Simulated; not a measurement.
## PtPb3: geometry relaxation (part 1 of 3)

System: PtPb3 (4 atoms in the cell).
Method: DFT PBE, scalar-relativistic, plane waves, PAW, no spin polarisation.

The structure was made by swapping elements on the sites of another compound; it need not be a known phase. It belongs to a series of runs on one base structure; here: Zn -> Pb on all its sites, cell and atoms relaxed. Figures and captions count atoms from 1; the log counts them from 0 in places.

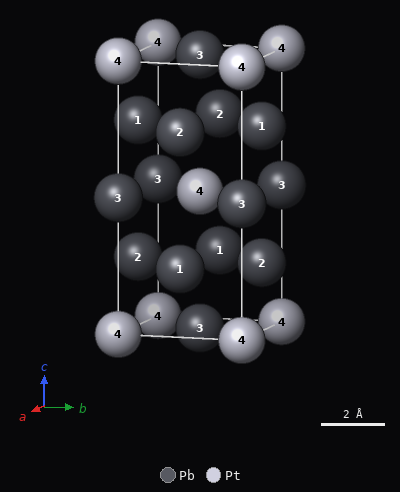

Figure 1. The structure as given in the input (spheres-only view of the cell 2 times as large as that of the calculation, set on its symmetry axes, seen slightly off an axis; atoms are numbered from 1 in the order of the input). An atom can appear more than once, as a periodic image.

Input file:
```yaml
crystal:
  lattice:
    - [-2.0721903563, 2.0721903563, 4.4147139657]
    - [2.0721903563, -2.0721903563, 4.4147139657]
    - [2.0721903563, 2.0721903563, -4.4147139657]
  atoms:
    - { symbol: Pb, position: [0.75, 0.25, 0.5] }
    - { symbol: Pb, position: [0.25, 0.75, 0.5] }
    - { symbol: Pb, position: [0.5, 0.5, 0.0] }
    - { symbol: Pt, position: [0.0, 0.0, 0.0] }
basis:
  ecutwfc: 420
kpoints:
  mp_grid: { grid: [6, 6, 6] }
hamiltonian:
  xc: pbe
scf:
  occupations: { method: gaussian, width: 0.1 }
output:
  forces: true
  stress: true
  eigenvalues: true
relax:
  adjacent_minimum: "off"
  f_tol: 0.05
  max_steps: 60
  cell: { stress_tol: 0.5 }
```

Run on 1 thread of Arm Neoverse V1, 16 GiB of memory available, shared host.

Launched with:
```bash
dft run input.yaml --threads 1 --pin off --max-ram 2560MiB --backend cpu --events-out ev --progress --plain --runs-dir out
```

What the program printed:
```
Engine: dft, aarch64-unknown-linux-gnu
Pseudopotentials: kind: paw
Pseudopotential: Pb, paw, valence charge 14, recommended cutoff 420 eV (normal), Pb.paw
Pseudopotential: Pt, paw, valence charge 18, recommended cutoff 420 eV (normal), Pt.paw
Functional definition: PBE
  parameter kappa = 0.804
  parameter beta = 0.06672455060314922
  exchange = pbe_x(kappa = kappa, mu = beta*pi^2/3)
  correlation = pbe_c(beta = beta)
Crystal: 4 atoms, lattice volume = 75.827 Å³
Basis set: ecut = 420 eV, 1483 PW (Γ), exchange–correlation on 72×72×72 points (8 copies of the dense FFT grid, shifted against one another)
Bands: 36, of which v1, the nominal top of the filled ones, is band 30 counted from 1 (29 counted from 0)
Symmetry: 16 space group operations
Space group: I4/mmm (ITA 139), of the structure as read, at distance tolerance 4.2e-5 Å
k-points: 30 of 216
Non-local potential: Pb, projectors of the file, l = 0: 2, l = 1: 2, l = 2: 2, l = 3: 2
Non-local potential: Pt, projectors of the file, l = 0: 3, l = 1: 2, l = 2: 2, l = 3: 1
PAW form: soft (Blöchl's): semilocal exchange-correlation on the pseudo side does not see the compensation charge
PAW one-centre angular grid: Pb, 590 points (default); XC on 64 Gauss nodes
PAW one-centre angular grid: Pt, 590 points (default); XC on 64 Gauss nodes
Initial density: superposition of atomic densities (neutral atoms: chi_scale 0, normalization atom), corrected by the library's trained network
Initial wavefunctions: pseudopotential atomic-orbital guess
Functional: x = pbe(κ = 0.804, μ = 0.2195149727645171), c = pbe(β = 0.06672455060314922)
SCF iter   1: F=—  HF=-48238.805381 eV  |F-HF|=—  |Δ(HF+E_count)|=         —  Δρ=2.46e-3  dr2=4.53e-3  ethr=1.77e-3  ⟨swp⟩=9.7  Hψ=5782  notcnv=0
preconditioner: auto → Kerker (q_TF=auto, 2.624 Å⁻¹)  [metal: Δε(μ)=0.095 eV  Ē_g=15.935 eV  σ=0.100 eV  W_gap=0.50  n_scr=30 (ndim 8)  ℏωp=30.8 eV  f_vac=0.000  D(μ)=1.91/eV (n_scr^D=10)]
SCF iter   2: F=—  HF=-48238.806137 eV  |F-HF|=—  |Δ(HF+E_count)|=   7.56e-4  Δρ=1.26e-3  dr2=7.75e-4  ethr=7.56e-6  ⟨swp⟩=2.3  Hψ=2205  notcnv=0
preconditioner: auto → Resta (q_TF=auto, 2.624 Å⁻¹)  ε∞=4.7  [insulator: Δε(μ)=0.096 eV  Ē_g=15.932 eV  σ=0.100 eV  W_gap=0.50  n_scr=30 (ndim 8)  ℏωp=30.8 eV  f_vac=0.000  D(μ)=1.91/eV (n_scr^D=10)  ε∞_Penn≈4.7]
SCF iter   3: F=—  HF=-48238.806274 eV  |F-HF|=—  |Δ(HF+E_count)|=   1.37e-4  Δρ=4.82e-4  dr2=1.69e-4  ethr=1.29e-6  ⟨swp⟩=1.9  Hψ=1247  notcnv=0
SCF iter   4: F=—  HF=-48238.806277 eV  |F-HF|=—  |Δ(HF+E_count)|=   2.88e-6  Δρ=8.18e-5  dr2=2.82e-6  ethr=2.81e-7  ⟨swp⟩=2.0  Hψ=1344  notcnv=0
SCF iter   5: F=—  HF=-48238.806278 eV  |F-HF|=—  |Δ(HF+E_count)|=   2.37e-7  Δρ=1.59e-5  dr2=1.71e-7  ethr=4.71e-9  ⟨swp⟩=2.1  Hψ=1820  notcnv=0
SCF iter   6: F=-48238.806278 eV  HF=-48238.806278 eV  |F-HF|=3.32e-9  |Δ(HF+E_count)|=   4.70e-9  Δρ=3.35e-6  dr2=5.08e-9  ethr=1.67e-10  ⟨swp⟩=9.6  Hψ=5304  notcnv=0
SCF 1 converged in 6 iterations: F = -48238.806278 eV  dr2 = 5.08e-9
  greatest PAW one-centre occupation: 1.000 electrons in one spin orbital (limit 2), on the Pt atom at site 3 (counted from 0), in its partial waves of l = 0
relax step   1: F+E_penalty+E_count = -48238.80627758 eV  Δ(F+E_penalty+E_count) = +0.000e0 eV  max|allowed force component| = 3.123e-17 eV/Å  Δτ_max = 0.0000 Å  P = +44.892 GPa  Ω = 75.827 Å³  (6 SCF iters, dr2 threshold 1.00e-7 eV, accepted)
Crystal: 4 atoms, lattice volume = 87.200 Å³
Basis set: ecut = 420 eV, 1695 PW (Γ), exchange–correlation on 72×72×72 points (8 copies of the dense FFT grid, shifted against one another)
Initial density: handed on by an earlier stage of this run
Initial wavefunctions: those handed on with the density
iter 1 solved again at ethr=7.47e-5 eV; its pass at ethr=3.10e-3 eV (dr2=4.48e-2 eV) is discarded
SCF iter   1: F=—  HF=-48240.920452 eV  |F-HF|=—  |Δ(HF+E_count)|=         —  Δρ=5.96e-3  dr2=4.46e-2  ethr=7.47e-5  ⟨swp⟩=1.4  Hψ=7181  notcnv=0
preconditioner: auto → Kerker (q_TF=auto, 2.563 Å⁻¹)  [metal: Δε(μ)=0.090 eV  Ē_g=15.163 eV  σ=0.100 eV  W_gap=0.41  n_scr=30 (ndim 8)  ℏωp=28.7 eV  f_vac=0.000  D(μ)=2.14/eV (n_scr^D=14)]
SCF iter   2: F=—  HF=-48240.913410 eV  |F-HF|=—  |Δ(HF+E_count)|=   7.04e-3  Δρ=2.59e-3  dr2=3.78e-3  ethr=7.43e-5  ⟨swp⟩=2.0  Hψ=1247  notcnv=0
SCF iter   3: F=—  HF=-48240.913536 eV  |F-HF|=—  |Δ(HF+E_count)|=   1.26e-4  Δρ=1.32e-3  dr2=9.35e-4  ethr=6.30e-6  ⟨swp⟩=2.0  Hψ=1855  notcnv=0
SCF iter   4: F=—  HF=-48240.913627 eV  |F-HF|=—  |Δ(HF+E_count)|=   9.13e-5  Δρ=2.23e-4  dr2=3.12e-5  ethr=1.56e-6  ⟨swp⟩=2.5  Hψ=1918  notcnv=0
SCF iter   5: F=—  HF=-48240.913633 eV  |F-HF|=—  |Δ(HF+E_count)|=   5.84e-6  Δρ=5.22e-5  dr2=2.22e-6  ethr=5.20e-8  ⟨swp⟩=1.4  Hψ=1246  notcnv=0
SCF iter   6: F=-48240.913633 eV  HF=-48240.913634 eV  |F-HF|=8.66e-8  |Δ(HF+E_count)|=   2.49e-7  Δρ=1.40e-5  dr2=2.02e-7  ethr=6.67e-10  ⟨swp⟩=8.1  Hψ=5000  notcnv=0
the search or the solves at the SCF's close seem to have found levels that the self-consistency loop had missed (the run counts 1). By its estimate they hold under 1e-12 electrons; where the run keeps them, the occupations were computed again with them
SCF 2 converged in 6 iterations: F = -48240.913633 eV  dr2 = 2.02e-7
relax step   2: F+E_penalty+E_count = -48240.91363342 eV  Δ(F+E_penalty+E_count) = -2.107e0 eV  max|allowed force component| = 1.388e-17 eV/Å  Δτ_max = 0.0000 Å  P = +17.713 GPa  Ω = 87.200 Å³  energy of the carried Pulay correction = -2.748e-3 eV  (6 SCF iters, dr2 threshold 4.00e-7 eV, accepted)
Crystal: 4 atoms, lattice volume = 96.608 Å³
Basis set: ecut = 420 eV, 1927 PW (Γ), exchange–correlation on 72×72×72 points (8 copies of the dense FFT grid, shifted against one another)
iter 1 solved again at ethr=5.35e-5 eV; its pass at ethr=3.10e-3 eV (dr2=3.21e-2 eV) is discarded
SCF iter   1: F=—  HF=-48241.578866 eV  |F-HF|=—  |Δ(HF+E_count)|=         —  Δρ=4.51e-3  dr2=3.11e-2  ethr=5.35e-5  ⟨swp⟩=1.3  Hψ=6584  notcnv=0
preconditioner: auto → Kerker (q_TF=auto, 2.520 Å⁻¹)  [metal: Δε(μ)=0.053 eV  Ē_g=14.653 eV  σ=0.100 eV  W_gap=0.29  n_scr=30 (ndim 8)  ℏωp=27.2 eV  f_vac=0.000  D(μ)=3.55/eV (n_scr^D=30)]
SCF iter   2: F=—  HF=-48241.575074 eV  |F-HF|=—  |Δ(HF+E_count)|=   3.79e-3  Δρ=2.37e-3  dr2=7.97e-3  ethr=5.18e-5  ⟨swp⟩=1.0  Hψ=1081  notcnv=0
SCF iter   3: F=—  HF=-48241.574107 eV  |F-HF|=—  |Δ(HF+E_count)|=   9.66e-4  Δρ=4.13e-4  dr2=1.33e-4  ethr=1.33e-5  ⟨swp⟩=2.0  Hψ=1237  notcnv=0
SCF iter   4: F=—  HF=-48241.574119 eV  |F-HF|=—  |Δ(HF+E_count)|=   1.14e-5  Δρ=7.35e-5  dr2=6.44e-6  ethr=2.21e-7  ⟨swp⟩=2.2  Hψ=1905  notcnv=0
SCF iter   5: F=—  HF=-48241.574120 eV  |F-HF|=—  |Δ(HF+E_count)|=   8.97e-7  Δρ=2.09e-5  dr2=4.47e-7  ethr=1.07e-8  ⟨swp⟩=2.0  Hψ=1269  notcnv=0
SCF iter   6: F=-48241.574120 eV  HF=-48241.574120 eV  |F-HF|=1.43e-8  |Δ(HF+E_count)|=   4.61e-8  Δρ=5.34e-6  dr2=4.04e-8  ethr=6.67e-10  ⟨swp⟩=6.3  Hψ=4293  notcnv=0
SCF 3 converged in 6 iterations: F = -48241.574120 eV  dr2 = 4.04e-8
relax step   3: F+E_penalty+E_count = -48241.57411973 eV  Δ(F+E_penalty+E_count) = -6.605e-1 eV  max|allowed force component| = 3.816e-17 eV/Å  Δτ_max = 0.0000 Å  P = +5.862 GPa  Ω = 96.608 Å³  energy of the carried Pulay correction = -4.752e-3 eV  (6 SCF iters, dr2 threshold 4.00e-7 eV, accepted)
Crystal: 4 atoms, lattice volume = 102.047 Å³
Basis set: ecut = 420 eV, 2017 PW (Γ), exchange–correlation on 72×72×72 points (8 copies of the dense FFT grid, shifted against one another)
iter 1 solved again at ethr=1.34e-5 eV; its pass at ethr=3.10e-3 eV (dr2=8.05e-3 eV) is discarded
SCF iter   1: F=—  HF=-48241.696795 eV  |F-HF|=—  |Δ(HF+E_count)|=         —  Δρ=2.38e-3  dr2=8.83e-3  ethr=1.34e-5  ⟨swp⟩=2.5  Hψ=6366  notcnv=0
preconditioner: auto → Kerker (q_TF=auto, 2.497 Å⁻¹)  [metal: Δε(μ)=0.037 eV  Ē_g=14.397 eV  σ=0.100 eV  W_gap=0.20  n_scr=30 (ndim 8)  ℏωp=26.5 eV  f_vac=0.000  D(μ)=4.17/eV (n_scr^D=32)]
SCF iter   2: F=—  HF=-48241.695793 eV  |F-HF|=—  |Δ(HF+E_count)|=   1.00e-3  Δρ=1.26e-3  dr2=2.26e-3  ethr=1.34e-5  ⟨swp⟩=1.1  Hψ=1084  notcnv=0
SCF iter   3: F=—  HF=-48241.695508 eV  |F-HF|=—  |Δ(HF+E_count)|=   2.85e-4  Δρ=1.99e-4  dr2=4.87e-5  ethr=3.77e-6  ⟨swp⟩=2.0  Hψ=1187  notcnv=0
SCF iter   4: F=—  HF=-48241.695519 eV  |F-HF|=—  |Δ(HF+E_count)|=   1.04e-5  Δρ=4.20e-5  dr2=1.71e-6  ethr=8.11e-8  ⟨swp⟩=2.0  Hψ=1240  notcnv=0
iter 5 did not close the SCF: its close was put off for the readings that it lacked (scf_convergence_deferred on its scf_iter line)
SCF iter   5: F=-48241.695519 eV  HF=-48241.695519 eV  |F-HF|=4.78e-8  |Δ(HF+E_count)|=   4.47e-7  Δρ=8.16e-6  dr2=1.12e-7  ethr=2.86e-9  ⟨swp⟩=2.0  Hψ=1453  notcnv=0
SCF iter   6: F=-48241.695519 eV  HF=-48241.695519 eV  |F-HF|=4.90e-9  |Δ(HF+E_count)|=   8.91e-9  Δρ=3.27e-6  dr2=1.54e-8  ethr=1.87e-10  ⟨swp⟩=3.9  Hψ=4309  notcnv=0
SCF 4 converged in 6 iterations: F = -48241.695519 eV  dr2 = 1.54e-8
relax step   4: F+E_penalty+E_count = -48241.69551897 eV  Δ(F+E_penalty+E_count) = -1.214e-1 eV  max|allowed force component| = 1.214e-17 eV/Å  Δτ_max = 0.0000 Å  P = +1.395 GPa  Ω = 102.047 Å³  energy of the carried Pulay correction = -5.817e-3 eV  (6 SCF iters, dr2 threshold 4.00e-7 eV, accepted)
Crystal: 4 atoms, lattice volume = 103.229 Å³
Basis set: ecut = 420 eV, 2033 PW (Γ), exchange–correlation on 72×72×72 points (8 copies of the dense FFT grid, shifted against one another)
iter 1 solved again at ethr=3.36e-7 eV; its pass at ethr=3.10e-3 eV (dr2=2.02e-4 eV) is discarded
SCF iter   1: F=—  HF=-48241.707728 eV  |F-HF|=—  |Δ(HF+E_count)|=         —  Δρ=5.98e-4  dr2=2.53e-4  ethr=3.36e-7  ⟨swp⟩=2.3  Hψ=6419  notcnv=0
preconditioner: auto → Kerker (q_TF=auto, 2.492 Å⁻¹)  [metal: Δε(μ)=0.031 eV  Ē_g=14.340 eV  σ=0.100 eV  W_gap=0.17  n_scr=30 (ndim 8)  ℏωp=26.4 eV  f_vac=0.000  D(μ)=4.27/eV (n_scr^D=36)]
SCF iter   2: F=—  HF=-48241.707719 eV  |F-HF|=—  |Δ(HF+E_count)|=   8.19e-6  Δρ=3.56e-4  dr2=9.73e-5  ethr=3.36e-7  ⟨swp⟩=1.0  Hψ=1080  notcnv=0
SCF iter   3: F=—  HF=-48241.707717 eV  |F-HF|=—  |Δ(HF+E_count)|=   1.97e-6  Δρ=4.95e-5  dr2=2.60e-6  ethr=1.62e-7  ⟨swp⟩=2.5  Hψ=1844  notcnv=0
iter 4 did not close the SCF: its close was put off for the readings that it lacked (scf_convergence_deferred on its scf_iter line)
SCF iter   4: F=-48241.707718 eV  HF=-48241.707718 eV  |F-HF|=3.05e-8  |Δ(HF+E_count)|=   2.42e-7  Δρ=1.28e-5  dr2=1.93e-7  ethr=4.33e-9  ⟨swp⟩=2.6  Hψ=1850  notcnv=0
iter 5 did not close the SCF: its close was put off for the readings that it lacked (scf_convergence_deferred on its scf_iter line)
SCF iter   5: F=-48241.707718 eV  HF=-48241.707718 eV  |F-HF|=1.27e-9  |Δ(HF+E_count)|=   9.07e-9  Δρ=2.36e-6  dr2=7.27e-9  ethr=3.21e-10  ⟨swp⟩=2.5  Hψ=1641  notcnv=0
SCF iter   6: F=-48241.707718 eV  HF=-48241.707718 eV  |F-HF|=4.15e-10  |Δ(HF+E_count)|=  1.24e-10  Δρ=8.28e-7  dr2=9.41e-10  ethr=1.21e-11  ⟨swp⟩=2.6  Hψ=3667  notcnv=0
SCF 5 converged in 6 iterations: F = -48241.707718 eV  dr2 = 9.41e-10
relax step   5: F+E_penalty+E_count = -48241.70771770 eV  Δ(F+E_penalty+E_count) = -1.220e-2 eV  max|allowed force component| = 2.776e-17 eV/Å  Δτ_max = 0.0000 Å  P = +0.548 GPa  Ω = 103.229 Å³  energy of the carried Pulay correction = -6.047e-3 eV  (6 SCF iters, dr2 threshold 4.00e-7 eV, accepted)
Crystal: 4 atoms, lattice volume = 104.555 Å³
Basis set: ecut = 420 eV, 2071 PW (Γ), exchange–correlation on 72×72×72 points (8 copies of the dense FFT grid, shifted against one another)
iter 1 solved again at ethr=1.36e-6 eV; its pass at ethr=3.10e-3 eV (dr2=8.15e-4 eV) is discarded
SCF iter   1: F=—  HF=-48241.717249 eV  |F-HF|=—  |Δ(HF+E_count)|=         —  Δρ=1.05e-3  dr2=6.88e-4  ethr=1.36e-6  ⟨swp⟩=3.0  Hψ=6872  notcnv=0
preconditioner: auto → Kerker (q_TF=auto, 2.487 Å⁻¹)  [metal: Δε(μ)=0.036 eV  Ē_g=14.291 eV  σ=0.100 eV  W_gap=0.20  n_scr=30 (ndim 8)  ℏωp=26.2 eV  f_vac=0.000  D(μ)=4.63/eV (n_scr^D=36)]
SCF iter   2: F=—  HF=-48241.717214 eV  |F-HF|=—  |Δ(HF+E_count)|=   3.58e-5  Δρ=6.01e-4  dr2=2.59e-4  ethr=1.15e-6  ⟨swp⟩=1.0  Hψ=1080  notcnv=0
SCF iter   3: F=—  HF=-48241.717219 eV  |F-HF|=—  |Δ(HF+E_count)|=   5.04e-6  Δρ=9.53e-5  dr2=1.07e-5  ethr=4.31e-7  ⟨swp⟩=2.5  Hψ=1793  notcnv=0
SCF iter   4: F=—  HF=-48241.717220 eV  |F-HF|=—  |Δ(HF+E_count)|=   1.32e-6  Δρ=1.84e-5  dr2=4.58e-7  ethr=1.79e-8  ⟨swp⟩=2.2  Hψ=1379  notcnv=0
iter 5 did not close the SCF: its close was put off for the readings that it lacked (scf_convergence_deferred on its scf_iter line)
SCF iter   5: F=-48241.717220 eV  HF=-48241.717220 eV  |F-HF|=1.13e-8  |Δ(HF+E_count)|=   1.69e-8  Δρ=4.35e-6  dr2=2.94e-8  ethr=7.63e-10  ⟨swp⟩=2.1  Hψ=1350  notcnv=0
SCF iter   6: F=-48241.717220 eV  HF=-48241.717220 eV  |F-HF|=1.79e-9  |Δ(HF+E_count)|=   2.12e-9  Δρ=1.18e-6  dr2=3.18e-9  ethr=4.90e-11  ⟨swp⟩=3.3  Hψ=3969  notcnv=0
SCF 6 converged in 6 iterations: F = -48241.717220 eV  dr2 = 3.18e-9
relax step   6: F+E_penalty+E_count = -48241.71722006 eV  Δ(F+E_penalty+E_count) = -9.502e-3 eV  max|allowed force component| = 3.123e-17 eV/Å  Δτ_max = 0.0000 Å  P = -0.503 GPa  Ω = 104.555 Å³  energy of the carried Pulay correction = -6.309e-3 eV  (6 SCF iters, dr2 threshold 4.00e-7 eV, accepted)
Crystal: 4 atoms, lattice volume = 105.261 Å³
Basis set: ecut = 420 eV, 2075 PW (Γ), exchange–correlation on 72×72×72 points (8 copies of the dense FFT grid, shifted against one another)
iter 1 solved again at ethr=2.48e-6 eV; its pass at ethr=3.10e-3 eV (dr2=1.49e-3 eV) is discarded
```

Timing: the PBE cell relaxation behind this (4 atoms in its input) took 1.7 min (wall time) on one thread of Arm Neoverse V1. The machine was shared, and the program was a development build.
